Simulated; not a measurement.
Consider NdSb.

```yaml
crystal:
  lattice:
    - [6.33800, 0.00000, 0.00000]
    - [0.00000, 6.33800, 0.00000]
    - [0.00000, 0.00000, 6.33800]
  atoms:
    - { symbol: Nd, position: [0.00000, 0.00000, 0.00000] }
    - { symbol: Nd, position: [0.50000, 0.50000, 0.00000] }
    - { symbol: Nd, position: [0.50000, 0.00000, 0.50000] }
    - { symbol: Nd, position: [0.00000, 0.50000, 0.50000] }
    - { symbol: Sb, position: [0.50000, 0.00000, 0.00000] }
    - { symbol: Sb, position: [0.00000, 0.50000, 0.00000] }
    - { symbol: Sb, position: [0.00000, 0.00000, 0.50000] }
    - { symbol: Sb, position: [0.50000, 0.50000, 0.50000] }
```

Space group Fm-3m; the SCF solution may not be the lowest one; spin-polarised.

Method: Kohn-Sham DFT of a periodic cell, HSEsol, built-in PAW.

Question: What will maps of the valence pseudo-density, electron localisation function and spin density show?

Answer: Nd–Sb (3.17 Å): the density is about 0.22 e/Å³ at the midpoint; the ELF peaks at about 0.60 in the valence shell of Sb, 1.3 Å from its nucleus, and drops to about 0.20 between the two atoms.
The spin density sits on Nd: +3.0 μB (×4) in one cell of 8 atoms: parallel moments, as they must be, since the calculation's own cell holds one magnetic site. The cell of the calculation (2 atoms) carries 3.1 μB of net spin moment.

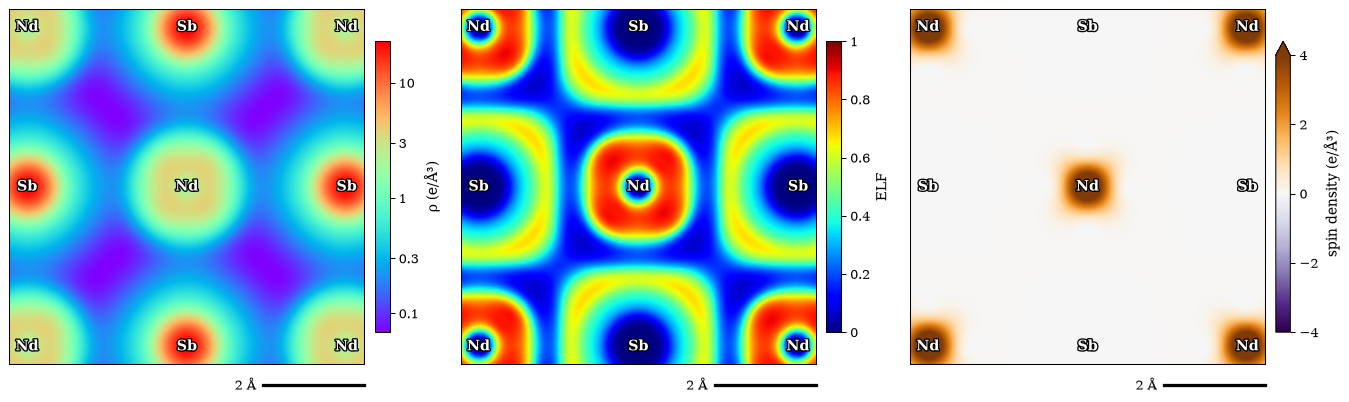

Computed valence pseudo-density, electron localisation function and spin density on the (001) plane of the conventional cell, in this order. 

The density is the valence pseudo-density of a PAW calculation; it isn't the true density close to the nuclei.

Timing: the HSEsol band structure behind this (2 atoms in its input) took 4 min on 2 threads of Arm Neoverse V2, with a peak memory of 0.9 GiB. The command was `dft run input.yaml --threads 2 --pin off --max-ram 5632MiB --backend cpu --events-out ev --progress --plain --runs-dir out`. The host was shared, so the time is rough. The program was a development build.
